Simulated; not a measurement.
## Run report: Rb$_{2}$MgCl$_{4}$, molecular dynamics (part 1 of 3)

The run: molecular dynamics of Rb$_{2}$MgCl$_{4}$ (I4/mmm, 7 atoms in the cell). Method and program: DFT, PBEsol, plane waves, PAW, no spin polarisation.

The structure derives from a Materials Project entry. The geometry comes from this level: r2SCAN. It belongs to a series of runs on one base structure; here: NVT, Nosé–Hoover thermostat at 1700 K. Figures and captions count atoms from 1; the log counts them from 0 in places.

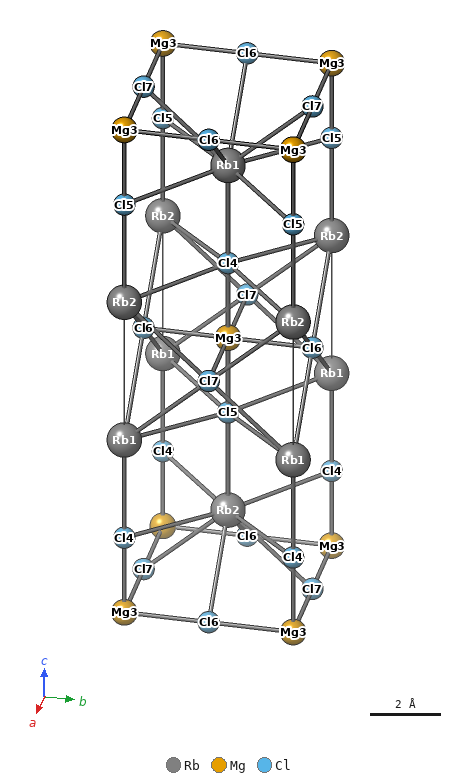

Figure 1. The structure as given in the input (ball-and-stick view of the cell 2 times as large as that of the calculation, set on its symmetry axes, seen at an oblique angle; atoms are numbered from 1 in the order of the input). An atom can appear more than once, as a periodic image.

**Input file**
```yaml
crystal:
  lattice:
    - [-2.497864719, 2.497864719, 8.1052458756]
    - [2.497864719, -2.497864719, 8.1052458756]
    - [2.497864719, 2.497864719, -8.1052458756]
  atoms:
    - { symbol: Rb, position: [0.3572225939, 0.3572225939, 0.0] }
    - { symbol: Rb, position: [0.6427774061, 0.6427774061, 0.0] }
    - { symbol: Mg, position: [0.0, 0.0, 0.0] }
    - { symbol: Cl, position: [0.154756745, 0.154756745, 0.0] }
    - { symbol: Cl, position: [0.845243255, 0.845243255, 0.0] }
    - { symbol: Cl, position: [0.5, 0.0, 0.5] }
    - { symbol: Cl, position: [0.0, 0.5, 0.5] }
kpoints:
  mp_grid: { grid: [4, 4, 4] }
hamiltonian:
  xc: pbesol
scf:
  occupations: { method: fermi_dirac, width: 0.146 }
md:
  ensemble: nvt_nose_hoover
  temperature: 1700
  timestep: 3.0
  n_steps: 40
  initial_velocities: maxwell_boltzmann
  seed: 1149
```

Command:
```bash
dft run input.yaml --threads 4 --pin off --max-ram 4608MiB --backend cpu --events-out ev --progress --plain --runs-dir out
```

**Output**
```
Warning: md: disabling space-group detection — thermal motion breaks the input geometry's symmetry, so no spatial operation reduces the k-mesh or symmetrises the density; time reversal is kept, so that k and −k are solved as one point where they differ and the mesh holds both, and exact exchange and, on two spinor components, a DFT+U term hold to it where the run has them: on two components no moment then forms, and a state that bears one, which a typed moment (crystal.atoms[].spin; refused beside efield: under a hybrid functional) reaches, can lie lower, under hf by electronvolts; crystal.symmetry.detect: false (a key that needs symmetry detection or time reversal refuses this as the deck is read) with time_reversal: false beside it drops time reversal too
basis.fft_grid_basis auto: the FFT boxes are laid along the combinations [[1, 0, 1], [0, 1, 1], [0, 0, 1]] of the cell's own vectors, 4.996, 4.996 and 8.842 Å long. The dense box has 36×36×60 points. Along the cell's own vectors, as sized, it would have 60×60×60, 2.78 times as many. Of the 16 symmetry operations that the crystal satisfies within crystal.symmetry.tolerance (time reversal apart; of a slab, those that keep its plane) the dense box along the cell's own vectors carries 16, and the one as laid loses 12 of those. basis.fft_grid_basis: typed keeps the cell's own vectors: state it where this run's energies or levels are differenced outside the engine with another run's, or held beside a run that keeps those vectors.
band count auto-derived: 36 (N_el = 56.0; filled up to band 28; 35 by the electrons, moments and atoms)
Engine: dft, aarch64-unknown-linux-gnu
Pseudopotentials: kind: paw
Pseudopotential: Rb, paw, valence charge 9, recommended cutoff 420 eV (normal), Rb.paw
Pseudopotential: Mg, paw, valence charge 10, recommended cutoff 420 eV (normal), Mg.paw
Pseudopotential: Cl, paw, valence charge 7, recommended cutoff 420 eV (normal), Cl.paw
Functional definition: PBEsol
  exchange = pbesol_x
  correlation = pbesol_c
Crystal: 7 atoms, lattice volume = 202.285 Å³
Basis set: ecut = 420 eV, 3975 PW (Γ), FFT grids on a1+a3, a2+a3, a3, exchange–correlation on 72×72×120 points (8 copies of the dense FFT grid, shifted against one another)
Bands: 36, of which v1, the nominal top of the filled ones, is band 28 counted from 1 (27 counted from 0)
Symmetry: 1 space group operations
k-points: 36 of 64 (time reversal used)
Non-local potential: Rb, projectors of the file, l = 0: 3, l = 1: 2, l = 2: 2
Non-local potential: Mg, projectors of the file, l = 0: 3, l = 1: 2, l = 2: 1
Non-local potential: Cl, projectors of the file, l = 0: 2, l = 1: 2, l = 2: 2
PAW form: soft (Blöchl's): semilocal exchange-correlation on the pseudo side does not see the compensation charge
PAW frozen core: Rb, regenerated for the run's functional, and the local potential with it (the file was generated under x = pbe(κ = 0.804, μ = 0.2195149727645171), c = pbe(β = 0.06672455060314922))
PAW frozen core: Mg, regenerated for the run's functional, and the local potential with it (the file was generated under x = pbe(κ = 0.804, μ = 0.2195149727645171), c = pbe(β = 0.06672455060314922))
PAW frozen core: Cl, regenerated for the run's functional, and the local potential with it (the file was generated under x = pbe(κ = 0.804, μ = 0.2195149727645171), c = pbe(β = 0.06672455060314922))
PAW one-centre angular grid: Rb, 110 points (default); XC on 64 Gauss nodes
PAW one-centre angular grid: Mg, 110 points (default); XC on 64 Gauss nodes
PAW one-centre angular grid: Cl, 110 points (default); XC on 64 Gauss nodes
Initial density: superposition of atomic densities (neutral atoms: chi_scale 0, normalization atom), corrected by the library's trained network
Initial wavefunctions: pseudopotential atomic-orbital guess
Functional: x = pbesol(κ = 0.804, μ = 0.12345679012345678), c = pbesol(β = 0.046)
SCF iter   1: F=—  HF=-12602.912852 eV  |F-HF|=—  |Δ(HF+E_count)|=         —  Δρ=3.17e-3  dr2=2.85e-2  ethr=1.77e-3  ⟨swp⟩=11.0  Hψ=7176  notcnv=0
preconditioner: auto → Resta (q_TF=auto, 2.203 Å⁻¹)  ε∞=2.8  [insulator: Δε(μ)=4.693 eV  Ē_g=12.845 eV  σ=0.146 eV  W_gap=1.00  n_scr=32 (ndim 8)  ℏωp=17.3 eV  f_vac=0.103  D(μ)=0.00/eV (n_scr^D=0)  ε∞_Penn≈2.8]
SCF iter   2: F=—  HF=-12602.904042 eV  |F-HF|=—  |Δ(HF+E_count)|=   8.81e-3  Δρ=1.18e-3  dr2=3.45e-3  ethr=5.08e-5  ⟨swp⟩=2.0  Hψ=2403  notcnv=0  defer=1
SCF iter   3: F=—  HF=-12602.903536 eV  |F-HF|=—  |Δ(HF+E_count)|=   5.05e-4  Δρ=3.35e-4  dr2=1.66e-4  ethr=6.15e-6  ⟨swp⟩=2.0  Hψ=1788  notcnv=0  defer=2
SCF iter   4: F=—  HF=-12602.903631 eV  |F-HF|=—  |Δ(HF+E_count)|=   9.45e-5  Δρ=5.43e-5  dr2=7.50e-6  ethr=2.96e-7  ⟨swp⟩=2.9  Hψ=2142  notcnv=0  defer=2
SCF iter   5: F=—  HF=-12602.903594 eV  |F-HF|=—  |Δ(HF+E_count)|=   3.70e-5  Δρ=1.54e-5  dr2=4.82e-7  ethr=1.34e-8  ⟨swp⟩=2.0  Hψ=2113  notcnv=0  defer=2
SCF iter   6: F=—  HF=-12602.903678 eV  |F-HF|=—  |Δ(HF+E_count)|=   8.40e-5  Δρ=3.36e-6  dr2=3.57e-8  ethr=8.61e-10  ⟨swp⟩=2.0  Hψ=1933  notcnv=0  defer=2
SCF iter   7: F=-12602.903678 eV  HF=-12602.903678 eV  |F-HF|=7.52e-9  |Δ(HF+E_count)|=   1.04e-7  Δρ=9.84e-7  dr2=3.50e-9  ethr=1.25e-11  ⟨swp⟩=5.0  Hψ=5131  notcnv=0
SCF 1 converged in 7 iterations: F = -12602.903678 eV  dr2 = 3.50e-9
  greatest PAW one-centre occupation: 1.000 electrons in one spin orbital (limit 2), on the Mg atom at site 2 (counted from 0), in its partial waves of l = 0
md step     0: t =     0.00 fs  T =  1700.0 K  F+E_penalty+E_count = -12602.90367792 eV  E_kin = 1.318452 eV  conserved = -12601.58522593 eV  (7 SCF iters)
Initial density: handed on by an earlier stage of this run
Initial wavefunctions: those handed on with the density
iter 1 solved again at ethr=1.25e-5 eV; its pass at ethr=3.10e-3 eV (dr2=7.01e-3 eV) is discarded
SCF iter   1: F=—  HF=-12602.900307 eV  |F-HF|=—  |Δ(HF+E_count)|=         —  Δρ=1.52e-3  dr2=7.11e-3  ethr=1.25e-5  ⟨swp⟩=1.4  Hψ=7891  notcnv=0
preconditioner: auto → Resta (q_TF=auto, 2.203 Å⁻¹)  ε∞=2.8  [insulator: Δε(μ)=4.754 eV  Ē_g=12.884 eV  σ=0.146 eV  W_gap=1.00  n_scr=32 (ndim 8)  ℏωp=17.3 eV  f_vac=0.102  D(μ)=0.00/eV (n_scr^D=0)  ε∞_Penn≈2.8]
SCF iter   2: F=—  HF=-12602.898231 eV  |F-HF|=—  |Δ(HF+E_count)|=   2.08e-3  Δρ=6.76e-4  dr2=1.20e-3  ethr=1.25e-5  ⟨swp⟩=2.8  Hψ=1868  notcnv=0
SCF iter   3: F=—  HF=-12602.897893 eV  |F-HF|=—  |Δ(HF+E_count)|=   3.38e-4  Δρ=1.47e-4  dr2=4.10e-5  ethr=2.14e-6  ⟨swp⟩=2.7  Hψ=2279  notcnv=0
SCF iter   4: F=—  HF=-12602.897863 eV  |F-HF|=—  |Δ(HF+E_count)|=   3.02e-5  Δρ=2.19e-5  dr2=1.21e-6  ethr=7.33e-8  ⟨swp⟩=2.6  Hψ=2234  notcnv=0
SCF iter   5: F=—  HF=-12602.897947 eV  |F-HF|=—  |Δ(HF+E_count)|=   8.42e-5  Δρ=6.38e-6  dr2=1.06e-7  ethr=2.17e-9  ⟨swp⟩=2.0  Hψ=1944  notcnv=0
SCF iter   6: F=-12602.897947 eV  HF=-12602.897947 eV  |F-HF|=7.46e-9  |Δ(HF+E_count)|=   1.22e-7  Δρ=1.40e-6  dr2=5.48e-9  ethr=1.25e-11  ⟨swp⟩=3.8  Hψ=5662  notcnv=0
SCF 2 converged in 6 iterations: F = -12602.897947 eV  dr2 = 5.48e-9
md step     1: t =     3.00 fs  T =  1692.6 K  F+E_penalty+E_count = -12602.89794749 eV  E_kin = 1.312720 eV  conserved = -12601.58522877 eV  (6 SCF iters)
[... from here on the SCF iterations and repeated set-up lines of each step are left out, up to the last step ...]
SCF 3 converged in 6 iterations: F = -12602.879550 eV  dr2 = 5.60e-9
md step     2: t =     6.00 fs  T =  1669.0 K  F+E_penalty+E_count = -12602.87955021 eV  E_kin = 1.294372 eV  conserved = -12601.58519400 eV  (6 SCF iters)
SCF 4 converged in 6 iterations: F = -12602.849254 eV  dr2 = 6.33e-9
md step     3: t =     9.00 fs  T =  1630.1 K  F+E_penalty+E_count = -12602.84925402 eV  E_kin = 1.264219 eV  conserved = -12601.58510927 eV  (6 SCF iters)
SCF 5 converged in 7 iterations: F = -12602.808674 eV  dr2 = 5.64e-10
md step     4: t =    12.00 fs  T =  1578.1 K  F+E_penalty+E_count = -12602.80867448 eV  E_kin = 1.223937 eV  conserved = -12601.58496242 eV  (7 SCF iters)
SCF 6 converged in 4 iterations: F = -12602.760418 eV  dr2 = 1.95e-9
md step     5: t =    15.00 fs  T =  1516.6 K  F+E_penalty+E_count = -12602.76041833 eV  E_kin = 1.176195 eV  conserved = -12601.58475130 eV  (4 SCF iters)
SCF 7 converged in 3 iterations: F = -12602.708066 eV  dr2 = 1.30e-9
md step     6: t =    18.00 fs  T =  1450.1 K  F+E_penalty+E_count = -12602.70806593 eV  E_kin = 1.124616 eV  conserved = -12601.58449293 eV  (3 SCF iters)
SCF 8 converged in 3 iterations: F = -12602.655853 eV  dr2 = 7.73e-10
md step     7: t =    21.00 fs  T =  1384.1 K  F+E_penalty+E_count = -12602.65585349 eV  E_kin = 1.073454 eV  conserved = -12601.58422938 eV  (3 SCF iters)
SCF 9 converged in 3 iterations: F = -12602.608012 eV  dr2 = 7.33e-10
md step     8: t =    24.00 fs  T =  1324.1 K  F+E_penalty+E_count = -12602.60801162 eV  E_kin = 1.026930 eV  conserved = -12601.58401841 eV  (3 SCF iters)
SCF 10 converged in 3 iterations: F = -12602.567900 eV  dr2 = 2.90e-9
md step     9: t =    27.00 fs  T =  1274.4 K  F+E_penalty+E_count = -12602.56789987 eV  E_kin = 0.988397 eV  conserved = -12601.58391081 eV  (3 SCF iters)
SCF 11 converged in 6 iterations: F = -12602.537250 eV  dr2 = 5.88e-9
md step    10: t =    30.00 fs  T =  1237.3 K  F+E_penalty+E_count = -12602.53725028 eV  E_kin = 0.959604 eV  conserved = -12601.58392787 eV  (6 SCF iters)
SCF 12 converged in 3 iterations: F = -12602.515850 eV  dr2 = 4.02e-9
md step    11: t =    33.00 fs  T =  1212.5 K  F+E_penalty+E_count = -12602.51584962 eV  E_kin = 0.940391 eV  conserved = -12601.58405121 eV  (3 SCF iters)
SCF 13 converged in 3 iterations: F = -12602.501796 eV  dr2 = 4.91e-9
md step    12: t =    36.00 fs  T =  1197.8 K  F+E_penalty+E_count = -12602.50179574 eV  E_kin = 0.928936 eV  conserved = -12601.58423361 eV  (3 SCF iters)
SCF 14 converged in 3 iterations: F = -12602.492175 eV  dr2 = 3.26e-9
md step    13: t =    39.00 fs  T =  1189.3 K  F+E_penalty+E_count = -12602.49217461 eV  E_kin = 0.922403 eV  conserved = -12601.58442511 eV  (3 SCF iters)
SCF 15 converged in 3 iterations: F = -12602.483829 eV  dr2 = 1.87e-9
md step    14: t =    42.00 fs  T =  1183.3 K  F+E_penalty+E_count = -12602.48382950 eV  E_kin = 0.917693 eV  conserved = -12601.58458941 eV  (3 SCF iters)
SCF 16 converged in 3 iterations: F = -12602.473929 eV  dr2 = 4.01e-9
md step    15: t =    45.00 fs  T =  1175.9 K  F+E_penalty+E_count = -12602.47392938 eV  E_kin = 0.912002 eV  conserved = -12601.58471266 eV  (3 SCF iters)
SCF 17 converged in 3 iterations: F = -12602.460219 eV  dr2 = 1.36e-9
md step    16: t =    48.00 fs  T =  1164.4 K  F+E_penalty+E_count = -12602.46021900 eV  E_kin = 0.903070 eV  conserved = -12601.58480107 eV  (3 SCF iters)
SCF 18 converged in 3 iterations: F = -12602.441004 eV  dr2 = 2.56e-9
md step    17: t =    51.00 fs  T =  1146.5 K  F+E_penalty+E_count = -12602.44100411 eV  E_kin = 0.889178 eV  conserved = -12601.58486753 eV  (3 SCF iters)
SCF 19 converged in 3 iterations: F = -12602.415012 eV  dr2 = 1.15e-9
md step    18: t =    54.00 fs  T =  1120.5 K  F+E_penalty+E_count = -12602.41501196 eV  E_kin = 0.869024 eV  conserved = -12601.58492234 eV  (3 SCF iters)
SCF 20 converged in 3 iterations: F = -12602.381271 eV  dr2 = 1.92e-9
md step    19: t =    57.00 fs  T =  1085.1 K  F+E_penalty+E_count = -12602.38127051 eV  E_kin = 0.841598 eV  conserved = -12601.58496638 eV  (3 SCF iters)
SCF 21 converged in 7 iterations: F = -12602.339113 eV  dr2 = 1.20e-9
md step    20: t =    60.00 fs  T =  1039.5 K  F+E_penalty+E_count = -12602.33911349 eV  E_kin = 0.806198 eV  conserved = -12601.58498774 eV  (7 SCF iters)
SCF 22 converged in 3 iterations: F = -12602.288368 eV  dr2 = 4.07e-9
md step    21: t =    63.00 fs  T =   983.3 K  F+E_penalty+E_count = -12602.28836849 eV  E_kin = 0.762607 eV  conserved = -12601.58496149 eV  (3 SCF iters)
SCF 23 converged in 3 iterations: F = -12602.229722 eV  dr2 = 1.87e-9
md step    22: t =    66.00 fs  T =   917.4 K  F+E_penalty+E_count = -12602.22972219 eV  E_kin = 0.711461 eV  conserved = -12601.58485462 eV  (3 SCF iters)
SCF 24 converged in 4 iterations: F = -12602.165165 eV  dr2 = 4.50e-10
md step    23: t =    69.00 fs  T =   844.1 K  F+E_penalty+E_count = -12602.16516469 eV  E_kin = 0.654680 eV  conserved = -12601.58464228 eV  (4 SCF iters)
SCF 25 converged in 3 iterations: F = -12602.098297 eV  dr2 = 1.72e-9
md step    24: t =    72.00 fs  T =   768.2 K  F+E_penalty+E_count = -12602.09829724 eV  E_kin = 0.595766 eV  conserved = -12601.58432943 eV  (3 SCF iters)
SCF 26 converged in 3 iterations: F = -12602.034201 eV  dr2 = 9.48e-10
md step    25: t =    75.00 fs  T =   695.9 K  F+E_penalty+E_count = -12602.03420139 eV  E_kin = 0.539688 eV  conserved = -12601.58396676 eV  (3 SCF iters)
SCF 27 converged in 3 iterations: F = -12601.978638 eV  dr2 = 1.04e-9
md step    26: t =    78.00 fs  T =   634.5 K  F+E_penalty+E_count = -12601.97863760 eV  E_kin = 0.492109 eV  conserved = -12601.58364691 eV  (3 SCF iters)
SCF 28 converged in 3 iterations: F = -12601.936652 eV  dr2 = 5.51e-10
md step    27: t =    81.00 fs  T =   590.6 K  F+E_penalty+E_count = -12601.93665204 eV  E_kin = 0.458061 eV  conserved = -12601.58346861 eV  (3 SCF iters)
SCF 29 converged in 3 iterations: F = -12601.911108 eV  dr2 = 4.97e-9
md step    28: t =    84.00 fs  T =   568.0 K  F+E_penalty+E_count = -12601.91110823 eV  E_kin = 0.440542 eV  conserved = -12601.58348437 eV  (3 SCF iters)
SCF 30 converged in 3 iterations: F = -12601.901878 eV  dr2 = 3.97e-9
md step    29: t =    87.00 fs  T =   567.0 K  F+E_penalty+E_count = -12601.90187805 eV  E_kin = 0.439714 eV  conserved = -12601.58367000 eV  (3 SCF iters)
SCF 31 converged in 6 iterations: F = -12601.906128 eV  dr2 = 4.84e-9
md step    30: t =    90.00 fs  T =   584.3 K  F+E_penalty+E_count = -12601.90612763 eV  E_kin = 0.453140 eV  conserved = -12601.58394140 eV  (6 SCF iters)
SCF 32 converged in 3 iterations: F = -12601.919487 eV  dr2 = 3.05e-9
md step    31: t =    93.00 fs  T =   614.8 K  F+E_penalty+E_count = -12601.91948701 eV  E_kin = 0.476842 eV  conserved = -12601.58420495 eV  (3 SCF iters)
SCF 33 converged in 3 iterations: F = -12601.937421 eV  dr2 = 2.37e-9
md step    32: t =    96.00 fs  T =   653.2 K  F+E_penalty+E_count = -12601.93742083 eV  E_kin = 0.506596 eV  conserved = -12601.58440185 eV  (3 SCF iters)
SCF 34 converged in 3 iterations: F = -12601.956165 eV  dr2 = 2.87e-9
md step    33: t =    99.00 fs  T =   694.8 K  F+E_penalty+E_count = -12601.95616503 eV  E_kin = 0.538822 eV  conserved = -12601.58452094 eV  (3 SCF iters)
SCF 35 converged in 3 iterations: F = -12601.973000 eV  dr2 = 1.37e-9
md step    34: t =   102.00 fs  T =   736.1 K  F+E_penalty+E_count = -12601.97299996 eV  E_kin = 0.570872 eV  conserved = -12601.58458585 eV  (3 SCF iters)
SCF 36 converged in 3 iterations: F = -12601.986016 eV  dr2 = 4.81e-9
md step    35: t =   105.00 fs  T =   774.7 K  F+E_penalty+E_count = -12601.98601582 eV  E_kin = 0.600819 eV  conserved = -12601.58463336 eV  (3 SCF iters)
SCF 37 converged in 3 iterations: F = -12601.993680 eV  dr2 = 3.85e-9
md step    36: t =   108.00 fs  T =   808.5 K  F+E_penalty+E_count = -12601.99367968 eV  E_kin = 0.627043 eV  conserved = -12601.58469234 eV  (3 SCF iters)
SCF 38 converged in 3 iterations: F = -12601.994479 eV  dr2 = 4.39e-9
md step    37: t =   111.00 fs  T =   835.4 K  F+E_penalty+E_count = -12601.99447926 eV  E_kin = 0.647883 eV  conserved = -12601.58477054 eV  (3 SCF iters)
SCF 39 converged in 3 iterations: F = -12601.986827 eV  dr2 = 4.28e-9
md step    38: t =   114.00 fs  T =   853.0 K  F+E_penalty+E_count = -12601.98682681 eV  E_kin = 0.661541 eV  conserved = -12601.58484942 eV  (3 SCF iters)
SCF 40 converged in 3 iterations: F = -12601.969335 eV  dr2 = 6.36e-9
md step    39: t =   117.00 fs  T =   859.2 K  F+E_penalty+E_count = -12601.96933529 eV  E_kin = 0.666351 eV  conserved = -12601.58488279 eV  (3 SCF iters)
iter 1 solved again at ethr=1.55e-5 eV; its pass at ethr=3.10e-3 eV (dr2=8.66e-3 eV) is discarded
```

Cost: the PBEsol dynamics run behind this (7 atoms in its input) took 2.3 min (wall time) on 4 threads of Arm Neoverse V1, with a peak memory of 0.63 GiB. The host was shared, so the time is rough. The program was a development build.
